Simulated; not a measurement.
# Lu_Sr-I_O (+1) in a 54-atom cell of SrO (Fm-3m)

Aim: the structure, spin and electronic states of Lu_Sr-I_O in SrO (Fm-3m) with charge +1. The model is a cell of 54 host atoms with 1 Sr and 1 O taken out and 1 Lu and 1 I put in.

Program: an electronic-structure code. Level of theory: plane-wave PAW DFT, r2SCAN; relaxation and single points of a defect supercell at fixed charge in a uniform background. Results are calculated unless marked as measured.

## (1) The structure

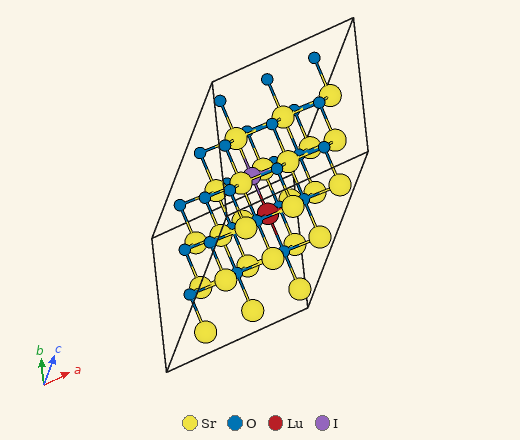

The starting structure, seen from a free direction (strontium yellow, oxygen blue, lutetium red, iodine purple).

The cell holds 54 atoms: 26 Sr, 26 O, 1 Lu and 1 I. Its edges and angles: a = 10.947 Å, b = 10.947 Å, c = 10.947 Å, α = 60.0°, β = 60.0°, γ = 60.0°. It derives from SrO (space group Fm-3m). Nearest the centre at fractional (0.417, 0.583, 0.583): Lu27 at 1.29 Å, I36 at 1.29 Å, O34 at 2.88 Å, O30 at 2.88 Å, Sr15 at 2.88 Å, Sr11 at 2.88 Å, O52 at 2.88 Å, O48 at 2.88 Å. The cell carries charge +1.

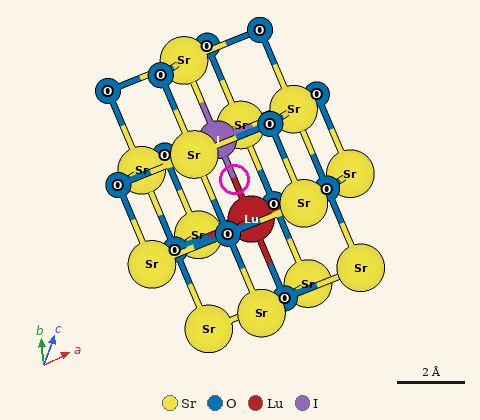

The atoms within 5 Å of the centre. A ring marks the centre wherever it is empty.

Structure file:

```xyz
54
Lattice="0.0000 7.7404 7.7404 7.7404 0.0000 7.7404 7.7404 7.7404 0.0000" Properties=species:S:1:pos:R:3 pbc="T T T"
Sr    2.5801    2.5801    2.5801
O     0.0000    0.0000    0.0000
Sr    5.1603    5.1603    2.5801
O     2.5801    2.5801    0.0000
Sr    7.7404    7.7404    2.5801
O     5.1603    5.1603    0.0000
Sr    5.1603    2.5801    5.1603
O     2.5801    0.0000    2.5801
Sr    7.7404    5.1603    5.1603
O     5.1603    2.5801    2.5801
Sr   10.3205    7.7404    5.1603
O     7.7404    5.1603    2.5801
Sr    7.7404    2.5801    7.7404
O     5.1603    0.0000    5.1603
Sr   10.3205    5.1603    7.7404
O     7.7404    2.5801    5.1603
Sr   12.9007    7.7404    7.7404
O    10.3205    5.1603    5.1603
Sr    2.5801    5.1603    5.1603
O     0.0000    2.5801    2.5801
Sr    5.1603    7.7404    5.1603
O     2.5801    5.1603    2.5801
Sr    7.7404   10.3205    5.1603
O     5.1603    7.7404    2.5801
Sr    5.1603    5.1603    7.7404
O     2.5801    2.5801    5.1603
Lu    7.7404    7.7404    7.7404
O     5.1603    5.1603    5.1603
Sr   10.3205   10.3205    7.7404
O     7.7404    7.7404    5.1603
Sr    7.7404    5.1603   10.3205
O     5.1603    2.5801    7.7404
Sr   10.3205    7.7404   10.3205
O     7.7404    5.1603    7.7404
Sr   12.9007   10.3205   10.3205
I    10.3205    7.7404    7.7404
Sr    2.5801    7.7404    7.7404
O     0.0000    5.1603    5.1603
Sr    5.1603   10.3205    7.7404
O     2.5801    7.7404    5.1603
Sr    7.7404   12.9007    7.7404
O     5.1603   10.3205    5.1603
Sr    5.1603    7.7404   10.3205
O     2.5801    5.1603    7.7404
Sr    7.7404   10.3205   10.3205
O     5.1603    7.7404    7.7404
Sr   10.3205   12.9007   10.3205
O     7.7404   10.3205    7.7404
Sr    7.7404    7.7404   12.9007
O     5.1603    5.1603   10.3205
Sr   10.3205   10.3205   12.9007
O     7.7404    7.7404   10.3205
Sr   12.9007   12.9007   12.9007
O    10.3205   10.3205   10.3205
```

Known beforehand: the electronic dielectric constant, 3.86, and the static one, 21.43, computed on the host (DFPT, PBEsol, on the r2SCAN cell), and a cell off the functional's own equilibrium shifts the ionic part.

The cell's shortest repeat is 10.9 Å.

The run is spin-polarised, with the moment locked to 1 μB.

## (2) Relaxing the atoms, r2SCAN

Each atom starts 0.05 Å or so off its site in a random direction: a symmetric start keeps its symmetry, and would miss off-centre moves and Jahn–Teller distortions. Forces are taken at one point at (¼, ¼, ¼). The cell holds 1 electron fewer than the neutral one, with a uniform background that keeps it neutral on the whole. The electron count is odd, so at least one spin is unpaired; this run locks the moment at 1 μB.

Contents of qp1_M1.relax/input.yaml:

```yaml
crystal:
  lattice:
    - [0.0, 2.58013597, 2.58013597]
    - [2.58013597, 0.0, 2.58013597]
    - [2.58013597, 2.58013597, 0.0]
  atoms:
    - { symbol: Sr, position: [0.5, 0.5, 0.5] }
    - { symbol: O, position: [0.0, 0.0, 0.0] }
  supercell: [3, 3, 3]
  defects:
    - { substitution: { at: 26, symbol: Lu } }
    - { substitution: { at: 35, symbol: I } }
total_charge: 1
basis:
  ecutwfc: 500
  xc_grid: 2
hamiltonian:
  xc: r2scan
  pseudopotentials: { kind: paw, paw: { folder: soft_1 } }
kpoints:
  mp_grid: { grid: [1, 1, 1], shift: [0.25, 0.25, 0.25] }
magnetization:
  spin_polarized: true
  initial_magnetization: 1
  spin_locking: { lock_magnetization: hard }
scf:
  occupations: { method: fixed }
  max_iter: 60
output:
  forces: true
  charged_corrections:
    epsilon: 3.86
    static_epsilon: 21.43
    defect_position: [0.416667, 0.583333, 0.583333]
relax:
  f_tol: 0.02
  max_steps: 80
  random_displacement: { amplitude: 0.05, seed: 6294 }
checkpoint:
  write: "../qp1_M1.relax.run"
  compress: false
  write_wavefunctions: true
  write_every: 100000
```

Command:

```console
$ dft run input.yaml --threads 4 --pin off --max-ram 15073MiB --backend cpu --events-out ev --progress --plain --runs-dir out
```

Numbers of over 12 decimals in the logs are rounded to 6 here.

What it wrote:

```text
[... repeated set-up lines and file paths are left out, and long positions are rounded to six places ...]
Warning: This run holds its total moment fixed (magnetization.spin_locking.lock_magnetization: hard) and mixes its density by anderson or broyden (scf.mixing.algorithm, typed or taken by auto). [...]
Engine: dft, aarch64-unknown-linux-gnu
Pseudopotentials: kind: paw
Pseudopotential: Sr, paw, valence charge 10, recommended cutoff 500 eV (meta_gga), soft_1/Sr.paw
Pseudopotential: O, paw, valence charge 6, recommended cutoff 500 eV (meta_gga), soft_1/O.paw
Pseudopotential: Lu, paw, valence charge 25, recommended cutoff 500 eV (meta_gga), soft_1/Lu.paw
Pseudopotential: I, paw, valence charge 17, recommended cutoff 500 eV (meta_gga), soft_1/I.paw
Functional definition: r2SCAN
  parameter k0 = 0.174
  parameter k1 = 0.065
  parameter a1 = 4.9479
  exchange = r2scan_x(k0 = k0, k1 = k1, a1 = a1)
  correlation = r2scan_c
Crystal: 54 atoms, lattice volume = 927.516 Å³
Basis set: ecut = 500 eV, 23505 PW (Γ), exchange–correlation on 160×160×160 points (8 copies of the dense FFT grid, shifted against one another)
Bands: 283, of which v1, the nominal top of the filled ones, is band 229 counted from 1 (228 counted from 0)
Symmetry: 1 space group operations
k-points: 1
Non-local potential: Sr, projectors of the file, l = 0: 3, l = 1: 2, l = 2: 2
Non-local potential: O, projectors of the file, l = 0: 2, l = 1: 2, l = 2: 1
Non-local potential: Lu, projectors of the file, l = 0: 3, l = 1: 2, l = 2: 2, l = 3: 3
Non-local potential: I, projectors of the file, l = 0: 2, l = 1: 2, l = 2: 2, l = 3: 1
PAW form: soft (Blöchl's): semilocal exchange-correlation on the pseudo side does not see the compensation charge
PAW frozen core: Sr, regenerated for the run's functional (the file was generated under x = pbe(κ = 0.804, μ = 0.219515), c = pbe(β = 0.066725))
PAW frozen core: O, regenerated for the run's functional (the file was generated under x = pbe(κ = 0.804, μ = 0.219515), c = pbe(β = 0.066725))
PAW frozen core: Lu, regenerated for the run's functional (the file was generated under x = pbe(κ = 0.804, μ = 0.219515), c = pbe(β = 0.066725))
PAW frozen core: I, regenerated for the run's functional (the file was generated under x = pbe(κ = 0.804, μ = 0.219515), c = pbe(β = 0.066725))
PAW one-centre angular grid: Sr, 302 points (default); XC on 160 Gauss nodes
PAW one-centre angular grid: O, 302 points (default); XC on 160 Gauss nodes
PAW one-centre angular grid: Lu, 974 points (default); XC on 160 Gauss nodes
PAW one-centre angular grid: I, 590 points (default); XC on 160 Gauss nodes
Initial density: superposition of atomic densities (chi_scale 0.1, normalization cell, long waves kept (reshape's long-wave potential 0.06 eV rms))
Starting moments: Σ|m| = 1 μB on 54 of 54 sites
Initial wavefunctions: pseudopotential atomic-orbital guess
Functional: x = r2scan, c = r2scan; τ floored in thin density (d = 2e-4 eV/Å³)
SCF iter   1: F=—  HF=-129582.255722 eV  |F-HF|=—  |Δ(HF+E_count)|=         —  Δρ=3.92e-2 (↑3.92e-2 ↓3.85e-2)  dr2=4.77e1  dr2_τ=5.63e-1  dr2_m=4.64e-2  M=1.000 μB ∫|m|=1.042 μB  β_m=1.20  ethr=3.10e-3  ⟨swp⟩=7.0  Hψ=2200  notcnv=0  defer=102
preconditioner: auto → Resta (q_TF=auto, 2.425 Å⁻¹)  ε∞=3.4  [insulator: Δε(μ)=0.013 eV  Ē_g=15.415 eV  n_scr=228 (ndim 8)  ℏωp=24.0 eV  f_vac=0.000  ε∞_Penn≈3.4]
spin=Collinear: Resta preconditioning applied to the charge; magnetization (m = ρ↑ − ρ↓) channel mixes plain (no charge-response kernel on spin).
SCF iter   2: F=—  HF=-129578.227896 eV  |F-HF|=—  |Δ(HF+E_count)|=    4.03e0  Δρ=1.73e-2 (↑1.70e-2 ↓1.73e-2)  dr2=1.19e1  dr2_τ=1.79e-1  dr2_m=3.28e-3  M=1.000 μB ∫|m|=1.223 μB  β_m=1.20  ethr=3.10e-3  ⟨swp⟩=3.5  Hψ=1090  notcnv=0  defer=104  κ⁻¹=1.0e0(r=1)
SCF iter   3: F=—  HF=-129578.017764 eV  |F-HF|=—  |Δ(HF+E_count)|=   2.10e-1  Δρ=1.09e-2 (↑1.09e-2 ↓1.07e-2)  dr2=5.37e0  dr2_τ=3.69e-2  dr2_m=1.01e-3  M=1.000 μB ∫|m|=1.171 μB  β_m=1.20  ethr=2.61e-3  ⟨swp⟩=3.0  Hψ=646  notcnv=0  defer=104  κ⁻¹=4.4e-2(r=2)
SCF iter   4: F=—  HF=-129578.932952 eV  |F-HF|=—  |Δ(HF+E_count)|=   9.15e-1  Δρ=3.97e-3 (↑3.95e-3 ↓3.97e-3)  dr2=5.98e-1  dr2_τ=7.38e-3  dr2_m=1.71e-3  M=1.000 μB ∫|m|=1.152 μB  β_m=1.20  ethr=1.18e-3  ⟨swp⟩=4.0  Hψ=1084  notcnv=0  defer=105  κ⁻¹=1.0e-2(r=3)
SCF iter   5: F=—  HF=-129579.080047 eV  |F-HF|=—  |Δ(HF+E_count)|=   1.47e-1  Δρ=2.52e-3 (↑2.51e-3 ↓2.52e-3)  dr2=1.85e-1  dr2_τ=2.38e-3  dr2_m=2.77e-4  M=1.000 μB ∫|m|=1.132 μB  β_m=1.20  ethr=1.31e-4  ⟨swp⟩=3.0  Hψ=1077  notcnv=0  defer=105  κ⁻¹=1.3e-3(r=4)
SCF iter   6: F=—  HF=-129579.130358 eV  |F-HF|=—  |Δ(HF+E_count)|=   5.03e-2  Δρ=1.12e-3 (↑1.12e-3 ↓8.45e-4)  dr2=2.97e-2  dr2_τ=3.19e-4  dr2_m=5.55e-4  M=1.000 μB ∫|m|=1.129 μB  β_m=1.20  ethr=4.05e-5  ⟨swp⟩=4.5  Hψ=945  notcnv=0  defer=105  κ⁻¹=2.4e-4(r=5)
SCF iter   7: F=—  HF=-129579.135237 eV  |F-HF|=—  |Δ(HF+E_count)|=   4.88e-3  Δρ=7.93e-4 (↑7.93e-4 ↓5.59e-4)  dr2=2.02e-2  dr2_τ=8.72e-5  dr2_m=2.06e-4  M=1.000 μB ∫|m|=1.124 μB  β_m=1.20  ethr=6.50e-6  ⟨swp⟩=4.0  Hψ=943  notcnv=0  defer=105  κ⁻¹=6.4e-5(r=6)
SCF iter   8: F=—  HF=-129579.137609 eV  |F-HF|=—  |Δ(HF+E_count)|=   2.37e-3  Δρ=6.80e-4 (↑6.80e-4 ↓4.78e-4)  dr2=1.66e-2  dr2_τ=4.68e-5  dr2_m=1.15e-4  M=1.000 μB ∫|m|=1.124 μB  β_m=1.20  ethr=4.42e-6  ⟨swp⟩=4.0  Hψ=1031  notcnv=0  defer=105  κ⁻¹=1.2e-5(r=7)
SCF iter   9: F=—  HF=-129579.138868 eV  |F-HF|=—  |Δ(HF+E_count)|=   1.26e-3  Δρ=4.73e-4 (↑4.73e-4 ↓3.92e-4)  dr2=9.51e-3  dr2_τ=3.08e-5  dr2_m=3.69e-5  M=1.000 μB ∫|m|=1.123 μB  β_m=1.20  ethr=3.63e-6  ⟨swp⟩=4.5  Hψ=1257  notcnv=0  defer=105  κ⁻¹=7.7e-6(r=8)
SCF iter  10: F=—  HF=-129579.140418 eV  |F-HF|=—  |Δ(HF+E_count)|=   1.55e-3  Δρ=2.00e-4 (↑1.69e-4 ↓2.00e-4)  dr2=1.31e-3  dr2_τ=1.35e-5  dr2_m=2.70e-5  M=1.000 μB ∫|m|=1.122 μB  β_m=1.20  ethr=2.08e-6  ⟨swp⟩=4.5  Hψ=1421  notcnv=0  defer=105  κ⁻¹=2.8e-5(r=8)
SCF iter  11: F=—  HF=-129579.140772 eV  |F-HF|=—  |Δ(HF+E_count)|=   3.55e-4  Δρ=1.11e-4 (↑1.00e-4 ↓1.11e-4)  dr2=2.47e-4  dr2_τ=4.43e-6  dr2_m=1.37e-5  M=1.000 μB ∫|m|=1.122 μB  β_m=1.20  ethr=2.87e-7  ⟨swp⟩=2.5  Hψ=1020  notcnv=0  defer=105  κ⁻¹=3.6e-5(r=8)
SCF iter  12: F=—  HF=-129579.140884 eV  |F-HF|=—  |Δ(HF+E_count)|=   1.11e-4  Δρ=8.65e-5 (↑8.65e-5 ↓4.90e-5)  dr2=1.13e-4  dr2_τ=1.24e-6  dr2_m=9.31e-6  M=1.000 μB ∫|m|=1.123 μB  β_m=1.20  ethr=5.40e-8  ⟨swp⟩=3.5  Hψ=1023  notcnv=0  defer=105  κ⁻¹=1.3e-4(r=8)
[...]
SCF iter   2: F=—  HF=-129586.108860 eV  |F-HF|=—  |Δ(HF+E_count)|=   4.06e-4  Δρ=5.64e-5 (↑5.64e-5 ↓5.58e-5)  dr2=1.12e-4  dr2_τ=1.12e-6  dr2_m=6.22e-8  M=1.000 μB ∫|m|=1.157 μB  β_m=1.20  ethr=6.65e-8  ⟨swp⟩=2.0  Hψ=1069  notcnv=0  defer=105  κ⁻¹=1.0e0(r=1)
SCF iter   3: F=—  HF=-129586.108848 eV  |F-HF|=—  |Δ(HF+E_count)|=   1.21e-5  Δρ=3.07e-5 (↑3.06e-5 ↓3.07e-5)  dr2=3.03e-5  dr2_τ=3.31e-7  dr2_m=2.81e-9  M=1.000 μB ∫|m|=1.157 μB  β_m=1.20  ethr=2.46e-8  ⟨swp⟩=2.0  Hψ=858  notcnv=0  defer=105  κ⁻¹=4.3e-2(r=2)
SCF iter   4: F=—  HF=-129586.110595 eV  |F-HF|=—  |Δ(HF+E_count)|=   1.75e-3  Δρ=1.44e-5 (↑1.39e-5 ↓1.44e-5)  dr2=4.73e-6  dr2_τ=5.93e-8  dr2_m=1.43e-8  M=1.000 μB ∫|m|=1.157 μB  β_m=1.20  ethr=6.63e-9  ⟨swp⟩=2.0  Hψ=922  notcnv=0  defer=105  κ⁻¹=1.8e-3(r=3)
SCF iter   5: F=—  HF=-129586.110595 eV  |F-HF|=—  |Δ(HF+E_count)|=   5.13e-7  Δρ=6.13e-6 (↑6.09e-6 ↓6.13e-6)  dr2=8.97e-7  dr2_τ=1.17e-8  dr2_m=1.34e-9  M=1.000 μB ∫|m|=1.157 μB  β_m=1.20  ethr=1.03e-9  ⟨swp⟩=2.0  Hψ=867  notcnv=0  defer=105  κ⁻¹=4.3e-4(r=4)
SCF iter   6: F=—  HF=-129586.110595 eV  |F-HF|=—  |Δ(HF+E_count)|=   4.73e-8  Δρ=1.78e-6 (↑1.70e-6 ↓1.78e-6)  dr2=1.06e-7  dr2_τ=1.55e-9  dr2_m=1.17e-9  M=1.000 μB ∫|m|=1.157 μB  β_m=1.20  ethr=1.96e-10  ⟨swp⟩=2.5  Hψ=920  notcnv=0  defer=105  κ⁻¹=8.3e-5(r=5)
SCF iter   7: F=-129586.110596 eV  HF=-129586.110596 eV  |F-HF|=2.33e-9  |Δ(HF+E_count)|=   1.28e-8  Δρ=1.08e-6 (↑1.08e-6 ↓1.03e-6)  dr2=3.41e-8  dr2_τ=4.69e-10  dr2_m=3.67e-10  M=1.000 μB ∫|m|=1.157 μB  ethr=2.19e-11  ⟨swp⟩=4.5  Hψ=1946  notcnv=0
SCF 8 converged in 7 iterations: F = -129586.110596 eV  dr2 = 3.41e-8
relax step   8: F+E_penalty+E_count = -129586.11059551 eV  Δ(F+E_penalty+E_count) = -3.315e-4 eV  max|allowed force component| = 6.495e-3 eV/Å  Δτ_max = 0.0029 Å  (7 SCF iters, accepted)
NSCF: frozen V_eff on 1 k-points
the band table was solved once a step of the walk had ended and its energy, with any forces and stress, was formed, with the checks that follow a solve (2965 applications of the Hamiltonian). They found nothing against the state; [...]
iter 1 solved again at ethr=7.47e-12 eV; its pass at ethr=3.10e-3 eV (dr2=3.42e-8 eV) is discarded
SCF iter   1: F=—  HF=-129586.110596 eV  |F-HF|=—  |Δ(HF+E_count)|=         —  Δρ=1.08e-6 (↑1.08e-6 ↓1.03e-6)  dr2=3.41e-8  dr2_τ=4.69e-10  dr2_m=3.67e-10  M=1.000 μB ∫|m|=1.157 μB  β_m=1.20  ethr=7.47e-12  ⟨swp⟩=2.0  Hψ=1643  notcnv=0
SCF iter   2: F=-129586.110596 eV  HF=-129586.110596 eV  |F-HF|=3.20e-9  |Δ(HF+E_count)|=   3.14e-9  Δρ=7.91e-7 (↑7.83e-7 ↓7.91e-7)  dr2=2.03e-8  dr2_τ=2.52e-10  dr2_m=2.00e-11  M=1.000 μB ∫|m|=1.157 μB  ethr=7.45e-12  ⟨swp⟩=3.0  Hψ=1357  notcnv=0
SCF 9 converged in 2 iterations: F = -129586.110596 eV  dr2 = 2.03e-8
NSCF: frozen V_eff on 1 k-points
the band table was solved once a step of the walk had ended and its energy, with any forces and stress, was formed, with the checks that follow a solve (1994 applications of the Hamiltonian). They found nothing against the state; [...]
SCF converged after 2 iterations
Stability not checked: this state was not tested for a lower state beside it, because the mixer in use, unlike msr1, does not test its closes by its own steps (another_mixer; see scf.mixing.algorithm and scf.lower_state_search)
Magnetization: 1.0000 μB (229.0000 up, 228.0000 down)
Absolute magnetization: 1.1518 μB (∫|ρ↑−ρ↓|, with the PAW one-centre terms)
Spin contamination: 0.0004 ħ² per cell (⟨S²⟩ above its minimum at these occupations)
Per-site moments (μB) at R_I (Å): [(0.00883111, 1.056023), (-0.00189204, 0.977572), (0.00831005, 1.065522), [... 51 left out ...]
Free energy (F): -129586.110596 eV
Harris-Foulkes:  -129586.110596 eV  (|F-HF|=3.20e-9)
Internal energy: -129586.110596 eV  (E = F + TS)
E sigma→0 (E₀):  -129586.110596 eV
Fermi energy:    12.055155 (↑ 12.055155, ↓ 8.000613) eV
--- Per-component energies (eV) ---
  E_band       = -2099.530671
  E_kinetic    = 11133.959186
  E_local      = -34162.146911  (includes V_loc(G=0)·N_el)
  E_nonlocal   = 8177.637489
  E_hartree    = 11119.445899
  E_xc         = -6496.357041
  E_vxc        = -7573.985450  (∫ρ·V_xc dr)
  E_paw        = -87018.823634  (= ΣΔE_a)
  E_vpaw       = -2346.725882  (= ΣTr[D̂ρ^β])
  E_aug_tail   = 0.006237  (compensation charges beyond the density's cutoff)
  E_vtau       = 432.835877  (kinetic-family band-sum trace: ∫τ·v_τ [+ j·A + Jᵃ·Aᵃ] dr)
  E_ewald      = -32335.950606
  E_core_change = -3.881215  (= ΣΔE_core)
  E_smearing   = -0.000000  (= −TS)
  E_closure    = -0.000000  (closes the sum)
  E_deformation_potential = 19.025770  (in the stress; not in F)
  Σ components = -129586.110596   (vs F -129586.110596, Δ=0.00e0)
--- Forces (eV/Å), atoms counted from 1 ---
  atom   1  Sr     0.00029266    -0.00032465     0.00071549
  atom   2  O     -0.00248442    -0.00190315     0.00429815
  [... 8 atoms left out ...]
  atom  11  Sr     0.00240207    -0.00367000    -0.00146051
  [... 3 atoms left out ...]
  atom  15  Sr     0.00160416    -0.00266218    -0.00016160
  [... 11 atoms left out ...]
  atom  27  Lu    -0.00670164     0.00132524    -0.00536408
  [... 1 atom left out ...]
  atom  29  Sr     0.00018573     0.00266065    -0.00012446
  atom  30  O      0.00080708    -0.00024678     0.00320039
  [... 2 atoms left out ...]
  atom  33  Sr     0.00338372    -0.00220024     0.00069979
  atom  34  O     -0.00190412     0.00395080     0.00240456
  [... 1 atom left out ...]
  atom  36  I     -0.00406925     0.00062535    -0.00024264
  [... 11 atoms left out ...]
  atom  48  O      0.00003341    -0.00510820     0.00237526
  [... 3 atoms left out ...]
  atom  52  O      0.00028956    -0.00008951     0.00260447
  [... 2 atoms left out ...]
  max |Σ_I F_I| component: 9.35e-3 eV/Å
--- Charged-cell corrections in eV (Makov–Payne, q = +1.000 e, ε = 21.430) ---
  F (periodic)     = -129586.110596  (uncorrected; the corrections below are reported, never added to it)
  E_corr1          = +0.099502  (monopole, q²α_M/2εL)
  F Makov-Payne    = -129586.011093  (F + E_corr1; no measured alignment; for a localised charge, not one spread in a band: unchecked)
  no potential alignment in this run, which stands beside a crystal: run the host's input off dft write-host-input, and read the two finished runs by dft place-levels (neither reads a slab, a wire or a sheet, whose cell leaves a vacuum)
--- Band table (eV) ---
  k-point 0 ↑: bands = ["-46.8774", "-37.2315", "-37.2185", "-37.2034", [... 275 left out ...] "15.8947", "15.9732", "16.0731", "16.1538"]
  k-point 0 ↓: bands = ["-46.8681", "-37.2322", "-37.2186", "-37.2036", [... 275 left out ...] "15.9315", "16.0012", "16.0951", "16.2015"]
--- Relaxed structure (8 steps of the walk, 8 accepted, 0 SCFs on fresh bases) ---
  F+E_penalty+E_count = -129586.11059551 eV   max|allowed force component| = 6.495e-3 eV/Å
  atoms:
    - { symbol: Sr, position: [0.167970, 0.166802, 0.166520] }
    - { symbol: O, position: [-0.005764, 0.005145, 0.005207] }
    [... 8 atoms left out ...]
    - { symbol: Sr, position: [0.144275, 0.480589, 0.855962] }
    [... 3 atoms left out ...]
    - { symbol: Sr, position: [0.144188, 0.856095, 0.480516] }
    [... 11 atoms left out ...]
    - { symbol: Lu, position: [0.519747, 0.479983, 0.479611] }
    [... 1 atom left out ...]
    - { symbol: Sr, position: [0.517683, 0.480486, 0.856111] }
    - { symbol: O, position: [0.352899, 0.347004, 0.645600] }
    [... 2 atoms left out ...]
    - { symbol: Sr, position: [0.517826, 0.856198, 0.480199] }
    - { symbol: O, position: [0.352842, 0.645798, 0.346852] }
    [... 1 atom left out ...]
    - { symbol: I, position: [0.336730, 0.662772, 0.662569] }
    [... 11 atoms left out ...]
    - { symbol: O, position: [0.653193, 0.346851, 0.645587] }
    [... 3 atoms left out ...]
    - { symbol: O, position: [0.652974, 0.645588, 0.346904] }
    [... 2 atoms left out ...]
```

The job ended after 7.6 min (4 threads of Arm Neoverse V2, shared host; peak memory 4.1 GiB; 30 min of CPU time).

(Part 1 of 2 ends here.)

[Logs are printed without paths, hosts, clocks, repeated set-up lines and the standing remarks that a program may print on its own settings, such as how far it seeks lower states.]

[Hosts, paths, dates, database ids (printed as entryN), source tags and the programs' standing remarks are cut or masked in the printed files.]

[A defect's name tells the site on which it was built; relaxed atoms can leave that site.]

[For some hosts the program warned that the k-mesh of the response run may be too coarse for force constants and the static dielectric constant; such warnings are not shown here.]
